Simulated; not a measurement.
# I_F (+1) in a 54-atom cell of LiF (Fm-3m), part 2 of 3

How does the lattice of LiF (Fm-3m) respond to I_F at charge +1, and which states lie at the filling edge? The model is a cell of 54 host atoms with 1 F taken out and 1 I put in.

Plane-wave PAW DFT, PBEsol and HSE06; relaxation and single points of a defect supercell at fixed charge in a uniform background.

So far: Starting point; Geometry, PBEsol.

## 2. Geometry, PBEsol (continued)

Level of this step: plane-wave PAW DFT, PBEsol; relaxation of all atoms of a supercell at fixed charge in a uniform background; PAW set soft_1.

Step by step:

| step | energy less that of the first step (eV) | largest force component (eV/Å) |
| --- | --- | --- |
| 1 | 0.0000 | 6.1116 |
| 2 | -4.4649 | 2.6955 |
| 3 | -5.7913 | 1.2188 |
| 4 | -6.1222 | 0.2677 |
| 5 | -6.0782 | 0.1868 |
| 6 | -6.1595 | 0.0678 |
| 7 | -6.1632 | 0.0218 |
| 8 | -6.1637 | 0.0116 |

Relaxation step 5 was tried and not accepted.

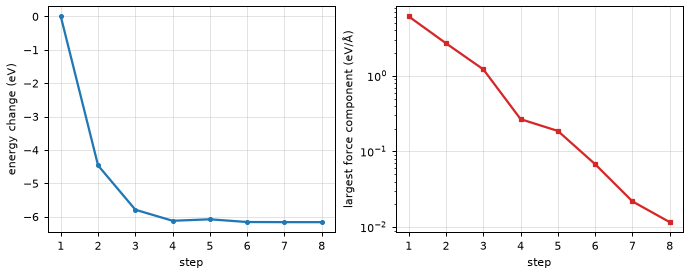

Energy and largest force along the relaxation.

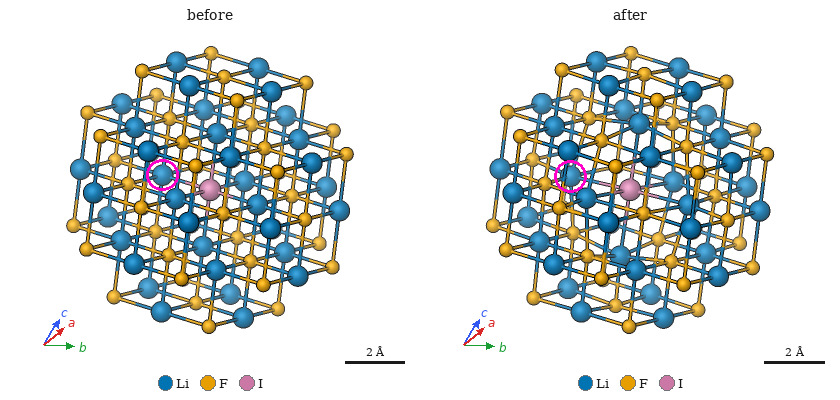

Before and after: the atoms that start within 5 Å of the centre. Li29, which moves most, is ringed if it is among them.

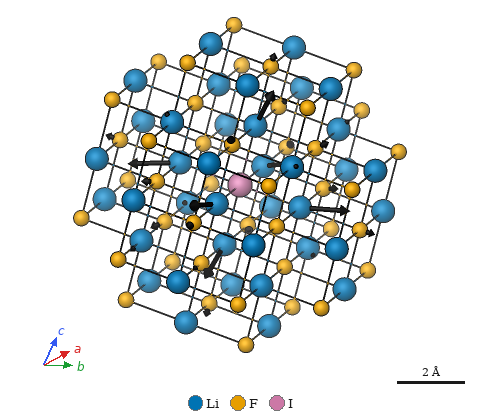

Displacements in the relaxation from the typed sites near the centre, exaggerated, the mean shift taken out; the longest in the cell stands for 0.43 Å.

The atoms that moved most (Å, from the sites as typed, ahead of the random displacement, the mean shift of all atoms taken out):

| atom | dx | dy | dz | length |
| --- | --- | --- | --- | --- |
| Li29 | -0.120 | -0.122 | -0.390 | 0.426 |
| Li51 | 0.096 | 0.083 | 0.387 | 0.407 |
| Li35 | 0.381 | -0.051 | 0.116 | 0.401 |
| Li47 | -0.079 | 0.378 | 0.095 | 0.398 |
| Li45 | -0.376 | 0.057 | -0.113 | 0.396 |
| Li33 | 0.071 | -0.374 | -0.108 | 0.396 |
| F10 | -0.006 | -0.070 | -0.076 | 0.103 |
| F22 | -0.070 | -0.006 | -0.076 | 0.103 |

The largest force component ends at 0.0116 eV/Å, within the tolerance of 0.02 eV/Å. The energy fell by 6.16 eV, counted from the randomly displaced start.

Neighbours of I28 at the end:

| atom | distance (Å) |
| --- | --- |
| Li47 | 2.380 |
| Li35 | 2.382 |
| Li33 | 2.385 |
| Li45 | 2.387 |
| Li29 | 2.395 |
| Li51 | 2.398 |
| F12 | 2.832 |
| F44 | 2.844 |
| F24 | 2.845 |
| F32 | 2.854 |
| F30 | 2.872 |
| F26 | 2.879 |

## 3. Relaxing the atoms, HSE06

A change of functional changes the forces, most of all where a carrier localises, so the structure is relaxed again under HSE06.

The sampling is now the zone centre alone.

Contents of qp1_M1.hrelax/input.yaml:

```yaml
crystal:
  checkpoint: "../qp1_M1.relax_smeared.run"
  host: checkpoint
total_charge: 1
basis:
  ecutwfc: 420
  xc_grid: 2
hamiltonian:
  xc: hse06
  pseudopotentials: { kind: paw, paw: { folder: soft_1 } }
kpoints:
  mp_grid: { grid: [1, 1, 1] }
magnetization:
  spin_polarized: true
  initial_magnetization: 1
  spin_locking: { lock_magnetization: hard }
scf:
  occupations: { method: fermi_dirac, width: 0.01 }
  max_iter: 100
output:
  forces: true
  charged_corrections:
    epsilon: 2.09
    static_epsilon: 9.46
    defect_position: [0.5, 0.5, 0.5]
relax:
  f_tol: 0.03
  max_steps: 40
  escape_saddle: false
checkpoint:
  read: "../qp1_M1.relax_smeared.run"
  write: "../qp1_M1.hrelax.run"
  compress: false
  write_wavefunctions: true
  write_every: 100000
```

The run is started by

```console
$ dft run input.yaml --threads 8 --pin off --max-ram 18841MiB --backend cpu --events-out ev --progress --plain --runs-dir out
```

Numbers of over 12 decimals in the logs are rounded to 6 here.

Output:

```text
[...]
Warning: checkpoint.read: hamiltonian.xc differs: saved pbesol, current hse06; the SCF iterates under this deck's functional from the saved state
crystal.checkpoint: the structure is that of <dir>, a `relax` run, at its step 8: its result, under pbesol at a charge of 1 e; 54 atoms read, 0 with a starting moment; this deck's functional is hse06; crystal.structure_sha256 for this input is
exact exchange: scf.exx.singularity resolves to wigner_seitz, which cuts the screened interaction at the faces of the exchange supercell's Wigner-Seitz cell, so that each pair interacts once, at the shortest of its separations (the periodic images that this [...]
[...]
Crystal: 54 atoms, lattice volume = 434.138 Å³
Basis set: ecut = 420 eV, 8441 PW (Γ), exchange–correlation on 120×120×120 points (8 copies of the dense FFT grid, shifted against one another)
Bands: 194, of which v1, the nominal top of the filled ones, is band 140 counted from 1 (139 counted from 0)
Symmetry: 1 space group operations
[...]
k-points: 1
[...]
Starting moments: Σ|m| = 1 μB on 54 of 54 sites; this step starts from the density that it was given
[...]
iter 1 solved again at ethr=2.27e-4 eV; its pass at ethr=1.00e-1 eV (dr2=6.34e-1 eV) is discarded
[...]
SCF iter  11: F=-34138.347482 eV  HF=-34138.347482 eV  |F-HF|=2.81e-8  |Δ(HF+E_count)|=   1.13e-8  Δρ=2.20e-6 (↑1.94e-6 ↓2.20e-6)  dr2=3.80e-8  dr2_m=2.59e-9  M=1.000 μB ∫|m|=1.115 μB  ethr=6.72e-11  ⟨swp⟩=3.5  Hψ=812  notcnv=0
SCF 1 converged in 11 iterations: F = -34138.347482 eV  dr2 = 3.80e-8
[...]
Exchange kernel: α = 0.2500, screened, ω = 0.2079 Å⁻¹, Wigner–Seitz truncation, v(0) = 756.1773 eV·Å³, q-mesh 1×1×1, nearest image of the exchange supercell L = 8.50 Å, pair-density grid 36×36×36, without the augmentation charges, whose exchange is taken in [...]
Frozen-core exchange: fock
[...]
SCF iter   7: F=-34141.868043 eV  HF=-34141.868043 eV  |F-HF|=3.68e-7  |Δ(HF+E_count)|=   1.27e-5  Δρ=1.30e-5 (↑1.24e-5 ↓1.30e-5)  dr2=6.00e-7  dr2_m=4.64e-7  M=1.000 μB ∫|m|=1.161 μB  ethr=2.50e-8  ⟨swp⟩=4.5  Hψ=860  notcnv=0  defer=1
SCF 2 stopped early in 7 iterations: F = -34141.868043 eV  dr2 = 6.00e-7
  Residual-converged pass: ⟨swp⟩=3.0  Hψ=935  notcnv=0  max |occ|·‖R‖ = 6.6e-6 eV (tolerance 6.7e-6 eV)  dr2=6.01e-7  dr2_m=4.68e-7  dr2_onsite=1.63e-7  max |Δocc| = 0.0e0
hybrid outer 1: dexx = +7.688e-2 eV, tail = 2.53e-4 eV
SCF iter   1: F=—  HF=-34141.869687 eV  |F-HF|=—  |Δ(HF+E_count)|=         —  Δρ=2.29e-5 (↑2.14e-5 ↓2.29e-5)  dr2=2.58e-6  dr2_m=8.08e-8  M=1.000 μB ∫|m|=1.161 μB  β_m=0.30  ethr=4.54e-7  ⟨swp⟩=8.0  Hψ=925  notcnv=0
[...]
SCF iter   5: F=-34141.869690 eV  HF=-34141.869690 eV  |F-HF|=1.60e-8  |Δ(HF+E_count)|=   4.00e-8  Δρ=1.72e-6 (↑1.71e-6 ↓1.72e-6)  dr2=1.85e-8  dr2_m=1.11e-9  M=1.000 μB ∫|m|=1.161 μB  ethr=5.87e-11  ⟨swp⟩=4.0  Hψ=758  notcnv=0  defer=3
SCF 3 converged in 5 iterations: F = -34141.869690 eV  dr2 = 1.85e-8
[...]
hybrid outer 2: dexx = +1.628e-6 eV, tail = 8.52e-8 eV, Δε = 4.45e-3 eV (about 1.18e-4 eV left of the loop's levels), ΔF = 3.19e-3 eV/Å (tail 4.48e-4)
this state was not tested for a lower state beside it, because the functional holds exact exchange (a hybrid, or Hartree-Fock), whose exchange loop this test does not read (fock_operator); [...]
relax step   1: F+E_penalty+E_count = -34141.86969025 eV  Δ(F+E_penalty+E_count) = +0.000e0 eV  max|allowed force component| = 1.082e-1 eV/Å  Δτ_max = 0.0000 Å  (23 SCF iters, accepted)
[...]
relax step   2: F+E_penalty+E_count = -34141.87259260 eV  Δ(F+E_penalty+E_count) = -2.902e-3 eV  max|allowed force component| = 5.678e-2 eV/Å  Δτ_max = 0.0047 Å  (12 SCF iters, accepted)
[...]
relax step   3: F+E_penalty+E_count = -34141.87548617 eV  Δ(F+E_penalty+E_count) = -2.894e-3 eV  max|allowed force component| = 2.554e-2 eV/Å  Δτ_max = 0.0088 Å  (13 SCF iters, accepted)
hybrid SCF converged: 4 outer / 13 inner (+0 warm-up), last move |dexx| = 8.81e-10 eV, tail = 7.93e-9 eV
Magnetization: 1.0000 μB (140.0000 up, 139.0000 down)
Absolute magnetization: 1.1306 μB (∫|ρ↑−ρ↓|, with the PAW one-centre terms)
[...]
Per-site moments (μB) at R_I (Å): [(7.249297971213945e-6, 0.789702), (-0.00014454, 0.818558), (-4.842363955409212e-6, 0.793254), [... 51 left out ...]
Free energy (F): -34141.875486 eV
[...]
Internal energy: -34141.875486 eV  (E = F + TS)
E sigma→0 (E₀):  -34141.875486 eV
Fermi energy:    3.779385 (↑ 7.390117, ↓ 3.779385) eV
[...]
--- Forces (eV/Å), atoms counted from 1 ---
  atom   1  Li     0.00063867     0.00020782     0.00075386
  atom   2  F      0.00395200     0.00525086     0.00421380
  [... 9 atoms left out ...]
  atom  12  F      0.01843532     0.00092551    -0.01483958
  [... 11 atoms left out ...]
  atom  24  F      0.00071408     0.01384186    -0.01197967
  [... 3 atoms left out ...]
  atom  28  I     -0.00083497     0.00005474    -0.00197307
  atom  29  Li    -0.00187925    -0.00117454     0.01877027
  [... 3 atoms left out ...]
  atom  33  Li     0.02193698     0.01090602    -0.00137067
  [... 1 atom left out ...]
  atom  35  Li    -0.01284039    -0.02553930     0.00307948
  [... 8 atoms left out ...]
  atom  44  F     -0.02043349     0.00026689     0.01286822
  atom  45  Li     0.01268266     0.02041908    -0.00178647
  [... 1 atom left out ...]
  atom  47  Li    -0.02491781    -0.01126272     0.00684268
  [... 3 atoms left out ...]
  atom  51  Li     0.00725562     0.00983402    -0.01779105
  [... 3 atoms left out ...]
  max |Σ_I F_I| component: 1.30e-5 eV/Å
--- Charged-cell corrections in eV (Makov–Payne, q = +1.000 e, ε = 9.460) ---
[...]
E_corr1          = +0.290309  (monopole, q²α_M/2εL)
[...]
--- Band table (eV) ---
[...]
guard bands above this table: 18 of the run's 194 bands. The solve was not asked for them (output.publish_guard_bands: true or output.eigenvalues: true publishes all)
--- Relaxed structure (3 steps of the walk, 3 accepted, 0 SCFs on fresh bases) ---
  F+E_penalty+E_count = -34141.87548617 eV   max|allowed force component| = 2.554e-2 eV/Å
  atoms:
    - { symbol: Li, position: [-1.2945199571422287e-5, 9.810223652608843e-5, -0.000618] }
    - { symbol: F, position: [0.167051, 0.167654, 0.162637] }
    [... 9 atoms left out ...]
    - { symbol: F, position: [0.165042, 0.500307, 0.832774] }
    [... 11 atoms left out ...]
    - { symbol: F, position: [0.500911, 0.163620, 0.833969] }
    [... 3 atoms left out ...]
    - { symbol: I, position: [0.499420, 0.499671, 0.500365] }
    - { symbol: Li, position: [0.300394, 0.300745, 0.678732] }
    [... 3 atoms left out ...]
    - { symbol: Li, position: [0.285760, 0.696162, 0.316495] }
    [... 1 atom left out ...]
    - { symbol: Li, position: [0.305558, 0.713861, 0.683374] }
    [... 8 atoms left out ...]
    - { symbol: F, position: [0.834272, 0.500209, 0.166091] }
    - { symbol: Li, position: [0.694676, 0.286522, 0.315449] }
    [... 1 atom left out ...]
    - { symbol: Li, position: [0.714168, 0.302004, 0.682414] }
    [... 3 atoms left out ...]
    - { symbol: Li, position: [0.698019, 0.700175, 0.315132] }
    [... 3 atoms left out ...]
```

Run time: 2 min. Hardware: 8 threads of Arm Neoverse V1, shared host; peak memory 1.4 GiB; 14 min of CPU time.

Step by step:

| step | energy less that of the first step (eV) | largest force component (eV/Å) |
| --- | --- | --- |
| 1 | 0.0000 | 0.1082 |
| 2 | -0.0029 | 0.0568 |
| 3 | -0.0058 | 0.0255 |

The atoms that moved most (Å):

| atom | dx | dy | dz | length |
| --- | --- | --- | --- | --- |
| Li35 | 0.008 | -0.011 | 0.001 | 0.013 |
| Li47 | -0.010 | 0.008 | 0.002 | 0.013 |
| Li45 | -0.009 | 0.009 | 0.000 | 0.013 |
| Li33 | 0.009 | -0.008 | 0.000 | 0.012 |
| Li7 | 0.005 | -0.001 | 0.006 | 0.008 |
| Li37 | 0.001 | -0.004 | -0.007 | 0.008 |
| Li21 | -0.003 | -0.006 | 0.005 | 0.008 |
| Li41 | 0.003 | 0.006 | -0.005 | 0.008 |

The largest force component ends at 0.0255 eV/Å, within the tolerance of 0.03 eV/Å. The energy fell by 0.01 eV.

Neighbours of I28 at the end:

| atom | distance (Å) |
| --- | --- |
| Li47 | 2.389 |
| Li35 | 2.391 |
| Li33 | 2.393 |
| Li45 | 2.396 |
| Li29 | 2.398 |
| Li51 | 2.402 |
| F12 | 2.834 |
| F44 | 2.844 |
| F24 | 2.846 |
| F32 | 2.854 |
| F30 | 2.866 |
| F26 | 2.872 |

## 4. Single point

This run also reports how far each state near the gap is spread, and the spin density at the nuclei.

Contents of qp1_M1.hyb/input.yaml:

```yaml
crystal:
  checkpoint: "../qp1_M1.hrelax.run"
  host: checkpoint
total_charge: 1
basis:
  ecutwfc: 420
  xc_grid: 2
hamiltonian:
  xc: hse06
  pseudopotentials: { kind: paw, paw: { folder: soft_1 } }
kpoints:
  mp_grid: { grid: [1, 1, 1] }
magnetization:
  spin_polarized: true
  initial_magnetization: 1
  spin_locking: { lock_magnetization: hard }
scf:
  occupations: { method: fermi_dirac, width: 0.01 }
  max_iter: 100
output:
  forces: true
  charged_corrections:
    epsilon: 2.09
    static_epsilon: 9.46
    defect_position: [0.5, 0.5, 0.5]
  eigenvalues: true
  eigenstates: { localisation: true }
  populations: true
  efg: {}
  write_density: true
  write_potential: true
  volumetric_format: npy
checkpoint:
  read: "../qp1_M1.hrelax.run"
  write: "../qp1_M1.hyb.run"
  compress: false
  write_wavefunctions: false
  write_every: 100000
```

Output:

```text
[...]
I: output.efg is read without spin–orbit coupling, which moves field gradients at and beside such atoms by some per cent and up to a factor of two; PAW files take it under magnetization.noncollinear and magnetization.spin_orbit
[...]
Crystal: 54 atoms, lattice volume = 434.138 Å³
Basis set: ecut = 420 eV, 8441 PW (Γ), exchange–correlation on 120×120×120 points (8 copies of the dense FFT grid, shifted against one another)
Bands: 194, of which v1, the nominal top of the filled ones, is band 140 counted from 1 (139 counted from 0)
Symmetry: 1 space group operations
[...]
k-points: 1
[...]
Stability of the state it starts from, as read at its close in the collinear treatment: not read, because the functional holds exact exchange (a hybrid, or Hartree-Fock), whose exchange loop this test does not read (fock_operator); its run was given moments
[...]
E_corr1          = +1.314032  (monopole, q²α_M/2εL)
  F Makov-Payne    = n/a  (the rows are of the electrons' constant alone; dft place-levels tells what screens the charge)
[...]
--- Band table (eV) ---
[...]
--- Löwdin populations: 54 sites ---
  site symbol       q [e]    m [muB]
     0     Li      2.2074    -0.0001
     1      F      7.7397    -0.0000
  [... 9 atoms left out ...]
    11      F      7.7147     0.0459
  [... 11 atoms left out ...]
    23      F      7.7180     0.0408
  [... 3 atoms left out ...]
    27      I     16.8136     0.7618
    28     Li      2.2278     0.0023
  [... 3 atoms left out ...]
    32     Li      2.2294     0.0008
  [... 1 atom left out ...]
    34     Li      2.2290     0.0013
  [... 8 atoms left out ...]
    43      F      7.7153     0.0447
    44     Li      2.2289     0.0014
  [... 1 atom left out ...]
    46     Li      2.2296     0.0008
  [... 3 atoms left out ...]
    50     Li      2.2279     0.0025
  [... 3 atoms left out ...]
  spilling = 0.004778 (of n_electrons = 279.000000)
[key lines of the parts left out:]
Magnetization: 1.0000 μB (140.0000 up, 139.0000 down)
Free energy (F): -34141.875486 eV
Fermi energy:    3.779385 (↑ 7.390119, ↓ 3.779385) eV
```

Run time: 34 s. Hardware: 8 threads; peak memory 1.3 GiB; 3.9 min of CPU time.

Reading the cycles: dr2 is the Hartree energy of the density residual (eV), the measure of convergence; HF is the Harris–Foulkes estimate of the energy, which meets the free energy F at convergence.

States next to the filling edge at the first k-point, on the run's own zero (eigenstates.tsv). The participation number counts the atoms that a state is spread over, of 54; bands count from 0.

| spin | band | energy (eV) | occupation | participation | largest share on | share |
| --- | --- | --- | --- | --- | --- | --- |
| down | 133 | 0.125 | 1.00 | 15.5 | F4 | 0.10 |
| down | 134 | 0.135 | 1.00 | 24.8 | F4 | 0.07 |
| down | 135 | 0.168 | 1.00 | 24.0 | F36 | 0.07 |
| down | 136 | 0.176 | 1.00 | 24.1 | F2 | 0.07 |
| down | 137 | 2.915 | 1.00 | 3.7 | I28 | 0.50 |
| down | 138 | 2.960 | 1.00 | 3.7 | I28 | 0.50 |
| down | 139 | 4.599 | 0.00 | 3.2 | I28 | 0.54 |
| down | 140 | 12.091 | 0.00 | 52.6 | Li7 | 0.02 |
| down | 141 | 12.861 | 0.00 | 31.5 | I28 | 0.08 |
| down | 142 | 12.870 | 0.00 | 33.9 | I28 | 0.08 |
| down | 143 | 12.917 | 0.00 | 38.9 | I28 | 0.06 |
| up | 134 | 0.108 | 1.00 | 23.1 | F52 | 0.07 |
| up | 135 | 0.153 | 1.00 | 20.7 | F4 | 0.09 |
| up | 136 | 0.162 | 1.00 | 19.5 | F4 | 0.10 |
| up | 137 | 2.332 | 1.00 | 3.9 | I28 | 0.48 |
| up | 138 | 2.646 | 1.00 | 3.8 | I28 | 0.49 |
| up | 139 | 2.697 | 1.00 | 3.8 | I28 | 0.49 |
| up | 140 | 12.083 | 0.00 | 52.5 | Li7 | 0.02 |
| up | 141 | 12.740 | 0.00 | 33.2 | I28 | 0.09 |
| up | 142 | 12.802 | 0.00 | 31.6 | I28 | 0.09 |
| up | 143 | 12.817 | 0.00 | 31.7 | I28 | 0.09 |
| up | 144 | 13.496 | 0.00 | 43.2 | Li43 | 0.04 |

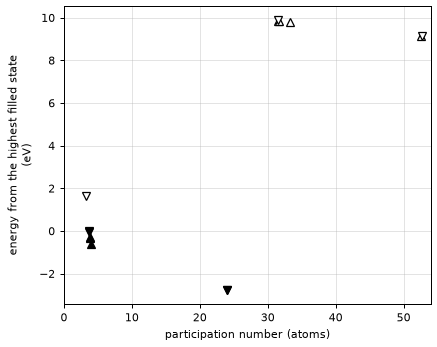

States next to the filling edge at the first k-point: energy against spread. Filled marks are occupied, open marks empty; triangles up and down are the spins.

Under HSE06 at the zone centre alone, the highest filled state is spin down, spread over 4 of 54 atoms, and the lowest empty one, 1.64 eV above it, is spin down, spread over 3 of 54 atoms.

Valence electrons by atom (Löwdin), nearest atoms first, with the excess over far atoms of the same element, which can also hold differences between inequivalent host sites (the log counts sites from 0):

| atom | distance from the centre (Å) | electrons | excess |
| --- | --- | --- | --- |
| I28 | 0.01 | 16.814 | - |
| Li47 | 2.39 | 2.230 | 0.024 |
| Li35 | 2.39 | 2.229 | 0.023 |
| Li33 | 2.39 | 2.229 | 0.024 |
| Li45 | 2.40 | 2.229 | 0.023 |
| Li51 | 2.40 | 2.228 | 0.022 |
| Li29 | 2.40 | 2.228 | 0.022 |
| F12 | 2.84 | 7.715 | -0.026 |

The largest moments in the atoms' spheres: I28 0.35, F12 0.05, F44 0.05, F24 0.05, F32 0.04, F30 0.04 μB.

Isotropic hyperfine couplings from the contact spin densities (Fermi contact term with core polarisation, no dipolar part), the largest:

| atom | isotope | distance from the centre (Å) | contact spin density (e/Å³) | A (MHz) |
| --- | --- | --- | --- | --- |
| F12 | 19F | 2.84 | 0.252 | 157.3 |
| F44 | 19F | 2.84 | 0.243 | 151.7 |
| F24 | 19F | 2.85 | 0.221 | 137.8 |
| F32 | 19F | 2.85 | 0.215 | 133.9 |
| F30 | 19F | 2.86 | 0.172 | 107.2 |
| F26 | 19F | 2.87 | 0.169 | 105.7 |
| I28 | 127I | 0.01 | -0.666 | -88.8 |
| F16 | 19F | 2.93 | -0.0176 | -11.0 |
| F40 | 19F | 2.93 | -0.0174 | -10.9 |
| F22 | 19F | 2.94 | -0.0173 | -10.8 |

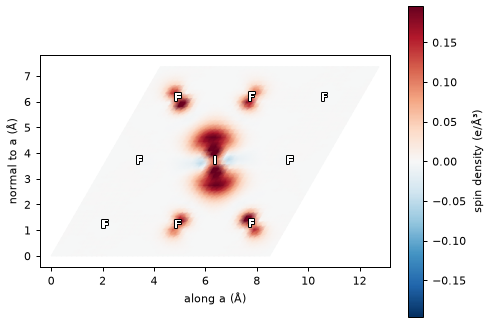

Spin density in the ac plane at fractional y = 0.500, through the centre, with atoms of F and I within 0.45 Å of it.

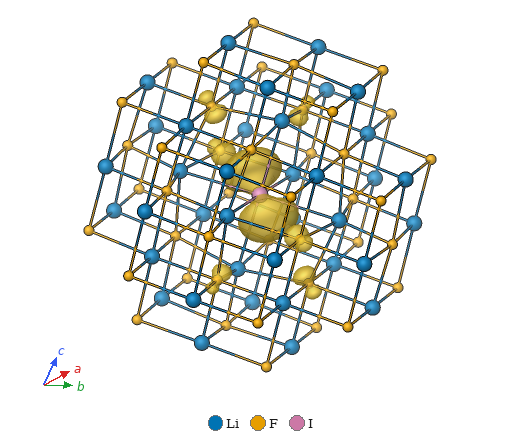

Surface of spin density = 0.076 e/Å³, which holds about 50 % of the integral of its size. Atoms within 5.5 Å of the centre are drawn.

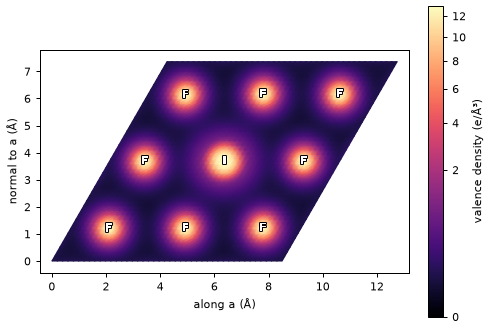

Valence density in the ac plane at fractional y = 0.500, through the centre, with atoms of F and I within 0.45 Å of it. It is the smooth field of the valence electrons, not physical close to the nuclei. The colour scale is stretched toward low values.

(Part 2 of 3 ends here.)

[Logs are printed without paths, hosts, clocks, repeated set-up lines and the standing remarks that a program may print on its own settings, such as how far it seeks lower states.]

[Hosts, paths, dates, database ids (printed as entryN), source tags and the programs' standing remarks are cut or masked in the printed files.]

[A defect's name tells the site on which it was built; relaxed atoms can leave that site.]

[For some hosts the program warned that the k-mesh of the response run may be too coarse for force constants and the static dielectric constant; such warnings are not shown here.]
